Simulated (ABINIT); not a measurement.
# Zero-point renormalisation of the gap of SiC (Moissanite 3C) by perturbation theory

Aim: the zero-point and thermal shift of the gap of SiC (Moissanite 3C) in non-adiabatic Allen–Heine–Cardona theory.

Program: ABINIT 10.8.3. Level of theory: DFT PBE, scalar-relativistic, plane waves, PseudoDojo norm-conserving pseudopotentials. Results are calculated unless marked as measured.

**1. The starting structure**

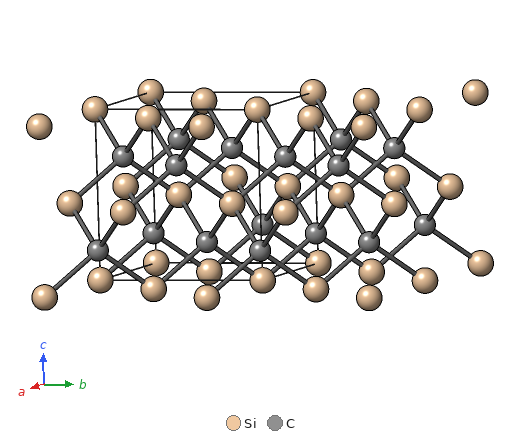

Start, viewed slightly off an axis; silicon light orange, carbon grey. 2×2×1 cells are drawn. This picture shows the conventional cell, with its axes. Bonds to atoms that aren't drawn are left out. Some periodic images of atoms are drawn too.

**2. Ground state**

The ground state, with its potential written out for the Sternheimer part of the self-energy.

Contents of gs.abi:

```
# ground state
tolvrs 1.0d-16
prtden 1
prtwf 1

# basis, mesh and filling
ecut 41.0
ngkpt 8 8 8
nshiftk 1
shiftk 0.0 0.0 0.0
istwfk *1
occopt 1
nband 4
nstep 100
diemac 9.0
prtebands 0
prtgsr 0

# cell and atoms
acell 3*1.0 Angstrom
rprim 
    -2.179 0.0 2.179
    0.0 2.179 2.179
    -2.179 2.179 0.0
ntypat 2
znucl 14 6
natom 2
typat 1 2
xred 
    0.0 0.0 0.0
    0.25 0.25 0.25
pp_dirpath "./pseudo"
pseudos "Si.upf, C.upf"

prtpot 1
```

Started as:

```bash
> OMP_NUM_THREADS=1 mpirun -n 5 abinit gs.abi > gs.log
```

Numbers of over 12 decimals in the logs are rounded to 6 here.

The program printed:

```text
- input  file    -> gs.abi
- output file    -> gs.abo
- root for input  files -> gsi
- root for output files -> gso

 Symmetries : space group F-4 3 m (#216); Bravais cF (face-center cubic)
================================================================================
 Values of the parameters that define the memory need of the present run
     intxc =       0    ionmov =       0      iscf =       7    lmnmax =       6
     lnmax =       6     mgfft =      36  mpssoang =       3    mqgrid =    3001
[...]
0.04688    0.09375    0.04688    0.02344    0.01172
           xangst      0.0000000000E+00  0.0000000000E+00  0.0000000000E+00
[...]
xcart      0.0000000000E+00  0.0000000000E+00  0.0000000000E+00
                      -2.0588566142E+00  2.0588566142E+00  2.0588566142E+00
             xred      0.0000000000E+00  0.0000000000E+00  0.0000000000E+00
                       2.5000000000E-01  2.5000000000E-01  2.5000000000E-01
            znucl       14.00000    6.00000

================================================================================
[key lines of the parts left out:]
pressure_GPa:   3.2364E+00
```

The job ended after 6.8 s (5 MPI ranks of Intel Xeon at 2.80GHz (Skylake/Cascade Lake), shared host; peak memory 0.08 GiB; 32 s of CPU time).

This step gave:

- free energy: -279.4587 eV
- volume per atom: 10.35 Å³
- pressure: 3.236 GPa

At 3.2 GPa the cell is away from the equilibrium volume of this level: left free, it would expand.

**3. Linear response on the coarse mesh**

Phonons and first-order potentials on the 4×4×4 mesh, with the field response for the long-range dipole terms.

Contents of dfpt.abi:

```
ndtset 9

# common to the responses
getwfk_filepath "gso_WFK"
nqpt 1
kptopt 3
rfphon 1
rfatpol 1 2
rfdir 1 1 1
tolvrs 1.0d-08
prtpot 1
prtwf 0
prepgkk 0

# d/dk
qpt1 0.0 0.0 0.0
kptopt1 2
rfphon1 0
rfelfd1 2
iscf1 -3
tolvrs1 0.0
tolwfr1 1.0d-18
prtwf1 1
prtpot1 0

# zone centre: displacements and field
qpt2 0.0 0.0 0.0
kptopt2 2
rfelfd2 3
getddk2 1

# the other wavevectors
qpt3 0.25 0.0 0.0
qpt4 0.5 0.0 0.0
qpt5 0.25 0.25 0.0
qpt6 0.5 0.25 0.0
qpt7 -0.25 0.25 0.0
qpt8 0.5 0.5 0.0
qpt9 -0.25 0.5 0.25
getwfq_filepath3 "gso_WFK"
getwfq_filepath4 "gso_WFK"
getwfq_filepath5 "gso_WFK"
getwfq_filepath6 "gso_WFK"
getwfq_filepath7 "gso_WFK"
getwfq_filepath8 "gso_WFK"
getwfq_filepath9 "gso_WFK"

# basis, mesh and filling
ecut 41.0
ngkpt 8 8 8
nshiftk 1
shiftk 0.0 0.0 0.0
istwfk *1
occopt 1
nband 4
nstep 100
diemac 9.0
prtebands 0
prtgsr 0

# cell and atoms
acell 3*1.0 Angstrom
rprim 
    -2.179 0.0 2.179
    0.0 2.179 2.179
    -2.179 2.179 0.0
ntypat 2
znucl 14 6
natom 2
typat 1 2
xred 
    0.0 0.0 0.0
    0.25 0.25 0.25
pp_dirpath "./pseudo"
pseudos "Si.upf, C.upf"
```

Started as:

```bash
> OMP_NUM_THREADS=1 mpirun -n 5 abinit dfpt.abi > dfpt.log
```

The program printed:

```text
- input  file    -> dfpt.abi
- output file    -> dfpt.abo
- root for input  files -> dfpti
- root for output files -> dfpto

 DATASET    1 : space group F-4 3 m (#216); Bravais cF (face-center cubic)
================================================================================
 Values of the parameters that define the memory need for DATASET  1 (RF).
     intxc =       0      iscf =      -3    lmnmax =       6     lnmax =       6
     mgfft =      36  mpssoang =       3    mqgrid =    3001     natom =       2
[...]
[...]
                       outvars : Printing only first  50 k-points.
           xangst      0.0000000000E+00  0.0000000000E+00  0.0000000000E+00
[...]
xcart      0.0000000000E+00  0.0000000000E+00  0.0000000000E+00
                      -2.0588566142E+00  2.0588566142E+00  2.0588566142E+00
             xred      0.0000000000E+00  0.0000000000E+00  0.0000000000E+00
                       2.5000000000E-01  2.5000000000E-01  2.5000000000E-01
            znucl       14.00000    6.00000

================================================================================
```

It took 29 min on 5 MPI ranks; peak memory 0.14 GiB; 2.2 h of CPU time.

ε∞:

```
7.06 0.00 0.00
0.00 7.06 0.00
0.00 0.00 7.06
```

The ε∞ is isotropic, 7.06.

**4. Bands for the sum**

The sum over wavevectors needs wavefunctions at k + q, with a few empty bands.

Contents of nscf4_14.abi:

```
# bands on the mesh of the sum
iscf -2
getden_filepath "gso_DEN"
tolwfr 1.0d-16
nbdbuf 4
prtwf 1

# basis, mesh and filling
ecut 41.0
ngkpt 4 4 4
nshiftk 1
shiftk 0.0 0.0 0.0
istwfk *1
occopt 1
nband 18
nstep 100
diemac 9.0
prtebands 0
prtgsr 0

# cell and atoms
acell 3*1.0 Angstrom
rprim 
    -2.179 0.0 2.179
    0.0 2.179 2.179
    -2.179 2.179 0.0
ntypat 2
znucl 14 6
natom 2
typat 1 2
xred 
    0.0 0.0 0.0
    0.25 0.25 0.25
pp_dirpath "./pseudo"
pseudos "Si.upf, C.upf"
```

Started as:

```bash
> OMP_NUM_THREADS=1 mpirun -n 5 abinit nscf4_14.abi > nscf4_14.log
```

The program printed:

```text
- input  file    -> nscf4_14.abi
- output file    -> nscf4_14.abo
- root for input  files -> nscf4_14i
- root for output files -> nscf4_14o

 Symmetries : space group F-4 3 m (#216); Bravais cF (face-center cubic)
================================================================================
 Values of the parameters that define the memory need of the present run
     intxc =       0    ionmov =       0      iscf =      -2    lmnmax =       6
     lnmax =       6     mgfft =      36  mpssoang =       3    mqgrid =    3001
[...]
typat      1  2
              wtk        0.01563    0.12500    0.06250    0.09375    0.37500    0.18750
                         0.04688    0.09375
           xangst      0.0000000000E+00  0.0000000000E+00  0.0000000000E+00
[...]
xcart      0.0000000000E+00  0.0000000000E+00  0.0000000000E+00
                      -2.0588566142E+00  2.0588566142E+00  2.0588566142E+00
             xred      0.0000000000E+00  0.0000000000E+00  0.0000000000E+00
                       2.5000000000E-01  2.5000000000E-01  2.5000000000E-01
            znucl       14.00000    6.00000

================================================================================
```

Elapsed: 24 s, on 5 MPI ranks; peak memory 0.07 GiB; 43 s of CPU time.

Numbers from this step:

| Item | Value |
| --- | --- |
| gap on the mesh of this run | 1.362 eV |

**5. The electron–phonon self-energy, k-mesh 4×4×4, fine mesh 4×4×4**

The Fan–Migdal and Debye–Waller terms at the band edges. High empty bands enter by the Sternheimer equation, and the divergence of polar coupling at the zone centre is integrated analytically.

Contents of eph_q4.abi:

```
# electron-phonon self-energy
optdriver 7
eph_task 4
getddb_filepath "merged_DDB"
getdvdb_filepath "merged_DVDB"
getwfk_filepath "nscf4_14o_WFK"
getpot_filepath "gso_POT"
ddb_ngqpt 4 4 4
eph_ngqpt_fine 4 4 4
eph_stern 1
eph_intmeth 1
zcut 0.01 eV
tmesh 0.0 100.0 9
gw_qprange 0
symsigma 1
eph_frohl_ntheta 12
nfreqsp 241
freqspmax 2.4 eV
prtphdos 0
mixprec 1
boxcutmin 1.1
tolwfr 1.0d-14

# basis, mesh and filling
ecut 41.0
ngkpt 4 4 4
nshiftk 1
shiftk 0.0 0.0 0.0
istwfk *1
occopt 1
nband 14
nstep 100
diemac 9.0
prtebands 0
prtgsr 0

# cell and atoms
acell 3*1.0 Angstrom
rprim 
    -2.179 0.0 2.179
    0.0 2.179 2.179
    -2.179 2.179 0.0
ntypat 2
znucl 14 6
natom 2
typat 1 2
xred 
    0.0 0.0 0.0
    0.25 0.25 0.25
pp_dirpath "./pseudo"
pseudos "Si.upf, C.upf"
```

Contents of mrgddb.in:

```
merged_DDB
merged
8
dfpto_DS2_DDB
dfpto_DS3_DDB
dfpto_DS4_DDB
dfpto_DS5_DDB
dfpto_DS6_DDB
dfpto_DS7_DDB
dfpto_DS8_DDB
dfpto_DS9_DDB
```

Contents of mrgdv.in:

```
merged_DVDB
merged
28
dfpto_DS2_POT1
dfpto_DS2_POT4
dfpto_DS3_POT1
dfpto_DS3_POT2
dfpto_DS3_POT4
dfpto_DS3_POT5
dfpto_DS4_POT1
dfpto_DS4_POT2
dfpto_DS4_POT4
dfpto_DS4_POT5
dfpto_DS5_POT1
dfpto_DS5_POT4
dfpto_DS6_POT1
dfpto_DS6_POT2
dfpto_DS6_POT3
dfpto_DS6_POT4
dfpto_DS6_POT5
dfpto_DS6_POT6
dfpto_DS7_POT1
dfpto_DS7_POT3
dfpto_DS7_POT4
dfpto_DS7_POT6
dfpto_DS8_POT1
dfpto_DS8_POT4
dfpto_DS9_POT1
dfpto_DS9_POT2
dfpto_DS9_POT4
dfpto_DS9_POT5
```

Started as:

```bash
> OMP_NUM_THREADS=1 mpirun -n 5 abinit eph_q4.abi > eph_q4.log
```

The program printed:

```text
- input  file    -> eph_q4.abi
- output file    -> eph_q4.abo
- root for input  files -> eph_q4i
- root for output files -> eph_q4o

 Symmetries : space group F-4 3 m (#216); Bravais cF (face-center cubic)
================================================================================
 Values of the parameters that define the memory need of the present run
     intxc =       0    ionmov =       0      iscf =       7    lmnmax =       6
     lnmax =       6     mgfft =      20  mpssoang =       3    mqgrid =    3001
[...]
tolwfr      1.00000000E-14
            tmesh      0.00000000E+00  1.00000000E+02  9.00000000E+00
            typat      1  2
           xangst      0.0000000000E+00  0.0000000000E+00  0.0000000000E+00
[...]
xcart      0.0000000000E+00  0.0000000000E+00  0.0000000000E+00
                      -2.0588566142E+00  2.0588566142E+00  2.0588566142E+00
             xred      0.0000000000E+00  0.0000000000E+00  0.0000000000E+00
                       2.5000000000E-01  2.5000000000E-01  2.5000000000E-01
             zcut      3.67493222E-04 Hartree
            znucl       14.00000    6.00000

================================================================================
```

Run time: 25 s. Hardware: 5 MPI ranks; peak memory 0.08 GiB.

This step gave:

| Item | Value |
| --- | --- |
| Kohn–Sham gap | 1.362 eV |
| zero-point shift, linearised | -205 meV |
| zero-point shift on the mass shell | -280 meV |
| VBM k | 0, 0, 0 |
| CBM k | 0.5, 0.5, 0 |
| valence shift | 141 meV, on the mass shell, 0 K |
| conduction shift | -139 meV, on the mass shell, 0 K |
| Z of the valence top | 0.796 |
| Z of the conduction bottom | 0.662 |
| gap shift at 300 K | -297 meV |

Bands 1 to 4 are filled; E_QP and Z are left blank where the level sits near a pole and the linearised equation fails. Self energy, by row:

```
T (K)   k1   k2  k3  band  E_KS (eV)  E_QP (eV)  E_QP - E_KS (eV)  Re Sigma(E_KS) (eV)  Im Sigma(E_KS) (eV)      Z  Fan-Migdal (eV)  Debye-Waller (eV)
    0    0    0   0     2      6.834      6.947             0.113                0.141               -0.001  0.796           -1.271              1.413
    0    0    0   0     3      6.834      6.947             0.113                0.141               -0.001  0.796           -1.271              1.413
    0    0    0   0     4      6.834      6.947             0.113                0.141               -0.001  0.796           -1.271              1.413
    0    0    0   0     5      13.06      12.97            -0.085               -0.131               -0.006  0.646           -0.388              0.257
  300    0    0   0     2      6.834      6.955              0.12                0.153               -0.001  0.783           -1.628              1.781
  300    0    0   0     3      6.834      6.955              0.12                0.153               -0.001  0.783           -1.628              1.781
  300    0    0   0     4      6.834      6.955              0.12                0.153               -0.001  0.783           -1.628              1.781
  300    0    0   0     5      13.06      12.96            -0.094               -0.155               -0.008  0.607            -0.48              0.325
  600    0    0   0     2      6.834      6.973             0.139                0.191               -0.001  0.727           -2.508              2.699
  600    0    0   0     3      6.834      6.973             0.139                0.191               -0.001  0.727           -2.508              2.699
  600    0    0   0     4      6.834      6.973             0.139                0.191               -0.001  0.727           -2.508              2.699
  600    0    0   0     5      13.06          -                 -               -0.223               -0.023      -           -0.717              0.494
    0  0.5  0.5   0     3      3.643      3.725             0.081                0.099               -0.002   0.82           -0.767              0.866
    0  0.5  0.5   0     4      3.643      3.725             0.081                0.099               -0.002   0.82           -0.767              0.866
    0  0.5  0.5   0     5      8.196      8.105            -0.092               -0.139               -0.005  0.662           -0.207              0.069
  300  0.5  0.5   0     3      3.643       3.73             0.086                 0.11               -0.002  0.786           -0.986              1.095
  300  0.5  0.5   0     4      3.643       3.73             0.086                 0.11               -0.002  0.786           -0.986              1.095
  300  0.5  0.5   0     5      8.196      8.105            -0.092               -0.144               -0.006  0.638           -0.239              0.096
  600  0.5  0.5   0     3      3.643      3.736             0.093                0.138               -0.005  0.673           -1.526              1.664
  600  0.5  0.5   0     4      3.643      3.736             0.093                0.138               -0.005  0.673           -1.526              1.664
  600  0.5  0.5   0     5      8.196      8.108            -0.088               -0.159               -0.008  0.553           -0.315              0.155
```

Non-adiabatic Allen-Heine-Cardona theory, fixed cell. Table of shift of the fundamental gap, on the mass shell by temperature:

```
temperature (K)  shift of the fundamental gap, on the mass shell (meV)
              0                                                   -280
            100                                                   -281
            200                                                   -286
            300                                                   -297
            400                                                   -312
            500                                                   -331
            600                                                   -350
            700                                                   -370
            800                                                   -392
```

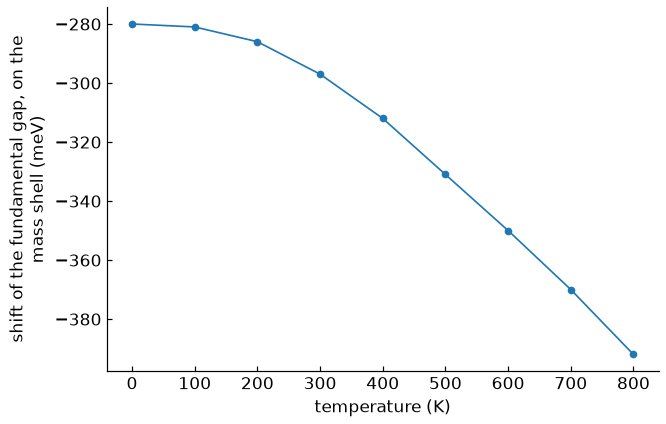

Shift of the fundamental gap, on the mass shell against temperature.

(Continued in part 2 of 4.)

[Launcher and loader lines and one remark on files are left out of these logs.]

[Logs are printed without paths, hosts, clocks, repeated set-up lines and the standing remarks that a program may print on its own settings, such as how far it seeks lower states.]

[Hosts, paths, dates, database ids (printed as entryN), source tags and the programs' standing remarks are cut or masked in the printed files.]
